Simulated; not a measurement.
# TaRu: shifting one sublattice, part 2 of 2

Aim: for TaRu, measure how stiffly every Ta atom is held.

DFT PBE, scalar-relativistic, plane waves, PAW. The steps go on from the part before.

**8. x = 0.025 Å**

input.yaml reads:

```yaml
crystal:
  lattice:
    - [3.187, 0.0, 0.0]
    - [0.0, 3.187, 0.0]
    - [0.0, 0.0, 3.187]
  atoms:
    - { symbol: Ta, position: [0.5, 0.5, 0.5078443677] }
    - { symbol: Ru, position: [0.0, 0.0, 0.0] }
basis:
  ecutwfc: 350.0
kpoints:
  mp_grid: { grid: [16, 16, 16] }
hamiltonian:
  xc: pbe
scf:
  occupations: { method: gaussian, width: 0.15 }
output:
  forces: true
  stress: true
  eigenvalues: true
```

Command:

```sh
$ dft run input.yaml --threads 1 --pin off --max-ram 2560MiB --backend cpu --events-out ev --progress --plain --runs-dir out
```

Standard output (excerpt; [...] marks lines left out):

```text
[...]
SCF converged after 6 iterations
Free energy (F): -15811.485368 eV
[...]
E sigma→0 (E₀):  -15811.466739 eV
Entropy (-TS):   -0.037258 eV (-18.629 meV/atom)
Fermi energy:    21.109661 eV
[...]
--- Forces (eV/Å), atoms counted from 1 ---
  atom   1  Ta     0.00000000     0.00000000    -0.10041331
  atom   2  Ru    -0.00000000     0.00000000     0.10052226
[...]
--- Stress (GPa, compression-positive) ---
       -2.935535       0.000000       0.000000
        0.000000      -2.935535       0.000000
        0.000000       0.000000      -2.991004
  P = ⅓ Tr σ = -2.9540 GPa (-29.540 kbar)
--- Band table (eV; the first three rows and the last of 405) ---
  k-point 0: bands = ["-52.0591", "-47.5588", "-22.0372", "-22.0372", "-22.0365", "-13.9097", "-13.9092", "-13.9092", "12.3223", "15.2920", "15.2952", "18.7555", "18.7594", "18.7594", "22.0780", "22.0863", "25.0809", "25.0809", "25.0864"]
[...]
```

Run time: 12 s. Hardware: 1 thread of Intel Xeon at 2.70GHz, shared host; peak memory 0.5 GiB.

**9. Point x = 0.087 Å**

input.yaml, as its differences from that of step 8:

```diff
@@ -6,3 +6,3 @@
   atoms:
-    - { symbol: Ta, position: [0.5, 0.5, 0.5078443677] }
+    - { symbol: Ta, position: [0.5, 0.5, 0.5274552871] }
     - { symbol: Ru, position: [0.0, 0.0, 0.0] }
```

Command:

```sh
$ dft run input.yaml --threads 1 --pin off --max-ram 2560MiB --backend cpu --events-out ev --progress --plain --runs-dir out
```

Standard output (excerpt; [...] marks lines left out):

```text
Warning: basis.ecutwfc = 350 eV is below the records' recommended 420 eV, and the density's cutoff is lower with it unless basis.ecutrho_ratio is high enough to keep the records' density cutoff: compare with a run at a higher cutoff
Warning: RAYON_NUM_THREADS=1 ignored (pool sized by the plan → 1); use --threads N
[...]
[... 4 set-up lines as earlier in the session ...]
[...]
Crystal: 2 atoms, lattice volume = 32.370 Å³
Basis set: ecut = 350 eV, 461 PW (Γ), exchange–correlation on 40×40×40 points (8 copies of the dense FFT grid, shifted against one another)
Bands: 19, of which v1, the nominal top of the filled ones, is band 15 counted from 1 (14 counted from 0)
[... 2 set-up lines as earlier in the session ...]
k-points: 405 of 4096 (time reversal used)
[...]
SCF iter   1: F=—  HF=-15811.470207 eV  |F-HF|=—  |Δ(HF+E_count)|=         —  Δρ=2.74e-3  dr2=7.77e-4  ethr=1.77e-3  ⟨swp⟩=5.0  Hψ=30703  notcnv=0
[...]
SCF iter   6: F=-15811.471032 eV  HF=-15811.471032 eV  |F-HF|=7.00e-9  |Δ(HF+E_count)|=   7.50e-8  Δρ=9.23e-6  dr2=1.23e-8  ethr=3.45e-10  ⟨swp⟩=4.2  Hψ=24725  notcnv=0
[...]
SCF converged after 6 iterations
Free energy (F): -15811.471032 eV
[...]
E sigma→0 (E₀):  -15811.452671 eV
Entropy (-TS):   -0.036723 eV (-18.361 meV/atom)
Fermi energy:    21.097609 eV
[...]
--- Forces (eV/Å), atoms counted from 1 ---
  atom   1  Ta     0.00000000     0.00000000    -0.36212253
  atom   2  Ru    -0.00000000     0.00000000     0.36221255
[...]
--- Stress (GPa, compression-positive) ---
       -2.256371       0.000000      -0.000000
        0.000000      -2.256371       0.000000
       -0.000000       0.000000      -2.920740
  P = ⅓ Tr σ = -2.4778 GPa (-24.778 kbar)
--- Band table (eV; the first three rows and the last of 405) ---
  k-point 0: bands = ["-52.0640", "-47.5446", "-22.0459", "-22.0459", "-22.0373", "-13.9012", "-13.8963", "-13.8963", "12.3261", "15.2717", "15.3116", "18.7246", "18.7720", "18.7720", "22.0084", "22.1090", "25.0462", "25.0462", "25.1135"]
[...]
```

It took 13 s on 1 thread of Intel Xeon at 2.70GHz, shared host; peak memory 0.5 GiB.

**10. x = 0.062 Å**

input.yaml, as its differences from that of step 9:

```diff
@@ -6,3 +6,3 @@
   atoms:
-    - { symbol: Ta, position: [0.5, 0.5, 0.5274552871] }
+    - { symbol: Ta, position: [0.5, 0.5, 0.5196109194] }
     - { symbol: Ru, position: [0.0, 0.0, 0.0] }
```

Command:

```sh
$ dft run input.yaml --threads 1 --pin off --max-ram 2560MiB --backend cpu --events-out ev --progress --plain --runs-dir out
```

Standard output (excerpt; [...] marks lines left out):

```text
Warning: basis.ecutwfc = 350 eV is below the records' recommended 420 eV, and the density's cutoff is lower with it unless basis.ecutrho_ratio is high enough to keep the records' density cutoff: compare with a run at a higher cutoff
Warning: RAYON_NUM_THREADS=1 ignored (pool sized by the plan → 1); use --threads N
[...]
[... 4 set-up lines as earlier in the session ...]
[...]
Crystal: 2 atoms, lattice volume = 32.370 Å³
Basis set: ecut = 350 eV, 461 PW (Γ), exchange–correlation on 40×40×40 points (8 copies of the dense FFT grid, shifted against one another)
Bands: 19, of which v1, the nominal top of the filled ones, is band 15 counted from 1 (14 counted from 0)
[... 2 set-up lines as earlier in the session ...]
k-points: 405 of 4096 (time reversal used)
[...]
SCF iter   1: F=—  HF=-15811.477938 eV  |F-HF|=—  |Δ(HF+E_count)|=         —  Δρ=2.66e-3  dr2=7.65e-4  ethr=1.77e-3  ⟨swp⟩=5.0  Hψ=30743  notcnv=0
[...]
SCF iter   6: F=-15811.478730 eV  HF=-15811.478730 eV  |F-HF|=5.09e-9  |Δ(HF+E_count)|=   1.07e-7  Δρ=9.48e-6  dr2=1.07e-8  ethr=3.45e-10  ⟨swp⟩=4.5  Hψ=26955  notcnv=0
[...]
SCF converged after 6 iterations
Free energy (F): -15811.478730 eV
[...]
E sigma→0 (E₀):  -15811.460221 eV
Entropy (-TS):   -0.037018 eV (-18.509 meV/atom)
Fermi energy:    21.103929 eV
[...]
--- Forces (eV/Å), atoms counted from 1 ---
  atom   1  Ta     0.00000000     0.00000000    -0.25450709
  atom   2  Ru    -0.00000000     0.00000000     0.25457173
[...]
--- Stress (GPa, compression-positive) ---
       -2.617236       0.000000       0.000000
        0.000000      -2.617236       0.000000
        0.000000       0.000000      -2.960658
  P = ⅓ Tr σ = -2.7317 GPa (-27.317 kbar)
--- Band table (eV; the first three rows and the last of 405) ---
  k-point 0: bands = ["-52.0615", "-47.5521", "-22.0414", "-22.0414", "-22.0369", "-13.9057", "-13.9031", "-13.9031", "12.3241", "15.2825", "15.3029", "18.7410", "18.7653", "18.7653", "22.0453", "22.0969", "25.0647", "25.0647", "25.0991"]
[...]
```

It took 12 s on 1 thread of Intel Xeon at 2.70GHz, shared host; peak memory 0.5 GiB.

**11. At x = 0.037 Å**

input.yaml, as its differences from that of step 10:

```diff
@@ -6,3 +6,3 @@
   atoms:
-    - { symbol: Ta, position: [0.5, 0.5, 0.5196109194] }
+    - { symbol: Ta, position: [0.5, 0.5, 0.5117665516] }
     - { symbol: Ru, position: [0.0, 0.0, 0.0] }
```

Command:

```sh
$ dft run input.yaml --threads 1 --pin off --max-ram 2560MiB --backend cpu --events-out ev --progress --plain --runs-dir out
```

Standard output (excerpt; [...] marks lines left out):

```text
[...]
SCF converged after 6 iterations
Free energy (F): -15811.483795 eV
[...]
E sigma→0 (E₀):  -15811.465193 eV
Entropy (-TS):   -0.037204 eV (-18.602 meV/atom)
Fermi energy:    21.108274 eV
[...]
--- Forces (eV/Å), atoms counted from 1 ---
  atom   1  Ta     0.00000000     0.00000000    -0.15114767
  atom   2  Ru    -0.00000000     0.00000000     0.15122790
[...]
--- Stress (GPa, compression-positive) ---
       -2.859602       0.000000       0.000000
        0.000000      -2.859602       0.000000
        0.000000       0.000000      -2.984194
  P = ⅓ Tr σ = -2.9011 GPa (-29.011 kbar)
--- Band table (eV; the first three rows and the last of 405) ---
  k-point 0: bands = ["-52.0597", "-47.5572", "-22.0382", "-22.0382", "-22.0366", "-13.9087", "-13.9077", "-13.9077", "12.3228", "15.2897", "15.2971", "18.7520", "18.7608", "18.7608", "22.0701", "22.0888", "25.0770", "25.0770", "25.0894"]
[...]
```

Wall time 13 s (1 thread of Intel Xeon at 2.70GHz, shared host); peak memory 0.5 GiB.

**12. At x = 0.013 Å**

input.yaml, as its differences from that of step 11:

```diff
@@ -6,3 +6,3 @@
   atoms:
-    - { symbol: Ta, position: [0.5, 0.5, 0.5117665516] }
+    - { symbol: Ta, position: [0.5, 0.5, 0.5039221839] }
     - { symbol: Ru, position: [0.0, 0.0, 0.0] }
```

Command:

```sh
$ dft run input.yaml --threads 1 --pin off --max-ram 2560MiB --backend cpu --events-out ev --progress --plain --runs-dir out
```

Standard output (excerpt; [...] marks lines left out):

```text
[...]
SCF converged after 6 iterations
Free energy (F): -15811.486309 eV
[...]
E sigma→0 (E₀):  -15811.467664 eV
Entropy (-TS):   -0.037289 eV (-18.645 meV/atom)
Fermi energy:    21.110506 eV
[...]
--- Forces (eV/Å), atoms counted from 1 ---
  atom   1  Ta     0.00000000     0.00000000    -0.05005407
  atom   2  Ru    -0.00000000     0.00000000     0.05020004
[...]
--- Stress (GPa, compression-positive) ---
       -2.980993       0.000000       0.000000
        0.000000      -2.980993       0.000000
        0.000000       0.000000      -2.994881
  P = ⅓ Tr σ = -2.9856 GPa (-29.856 kbar)
--- Band table (eV; the first three rows and the last of 405) ---
  k-point 0: bands = ["-52.0587", "-47.5597", "-22.0366", "-22.0366", "-22.0364", "-13.9102", "-13.9101", "-13.9101", "12.3221", "15.2933", "15.2942", "18.7576", "18.7585", "18.7585", "22.0827", "22.0848", "25.0832", "25.0832", "25.0846"]
[...]
```

Wall time 16 s (1 thread of Intel Xeon at 2.70GHz, shared host); peak memory 0.5 GiB.

**13. The scan collected**

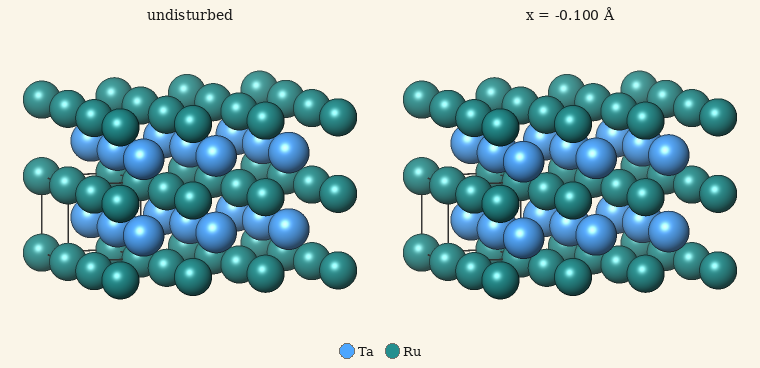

The undisturbed cell and the costliest point of the scan, at one scale, with neighbouring cells.

All points in order; energies are free energies above the reference cell:

| x (Å) | ΔE (meV/cell) | force on the moved atoms (eV/Å) | pressure (GPa) |
| --- | --- | --- | --- |
| -0.100 | 20.5 | 0.418 | -2.3 |
| -0.050 | 5.0 | 0.202 | -2.8 |
| 0.000 | 0.0 | 0.000 | -3.0 |
| 0.013 | 0.3 | -0.050 | -3.0 |
| 0.025 | 1.3 | -0.100 | -3.0 |
| 0.037 | 2.8 | -0.151 | -2.9 |
| 0.062 | 7.9 | -0.255 | -2.7 |
| 0.075 | 11.4 | -0.308 | -2.6 |
| 0.087 | 15.6 | -0.362 | -2.5 |

Not run, since symmetry makes them alike: 0.100 repeats -0.100, -0.075 repeats 0.075, 0.050 repeats -0.050, -0.025 repeats 0.025. Energy, pressure and gap are the same there.

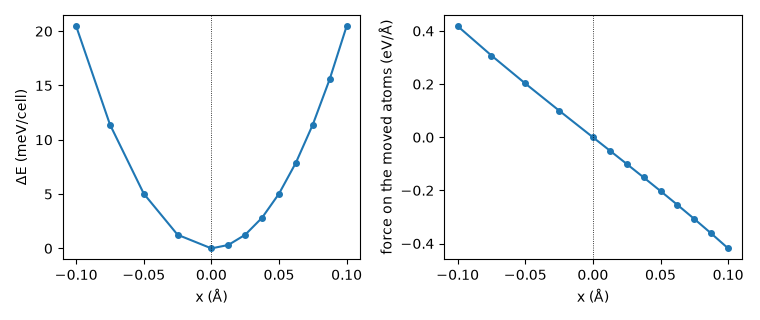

ΔE and force on the moved atoms along the scan; points alike by symmetry are filled in.

**14. Summary of results**

The summary covers parts 1 to 2.

| quantity | value |
| --- | --- |
| force constant along x, from the points at -0.050, 0 and 0.013 Å | 4.02 eV/Å² |

In words: Cutoff, mesh or smearing here differ from converged choices, so read the numbers with care. Near the site the force constant is 4.02 eV/Å². The undisturbed cell stays the lowest of the sampled points. Spin-orbit coupling is left out for Ta. In some runs cutoff or mesh lie under the advised values, so their numbers carry a basis error.
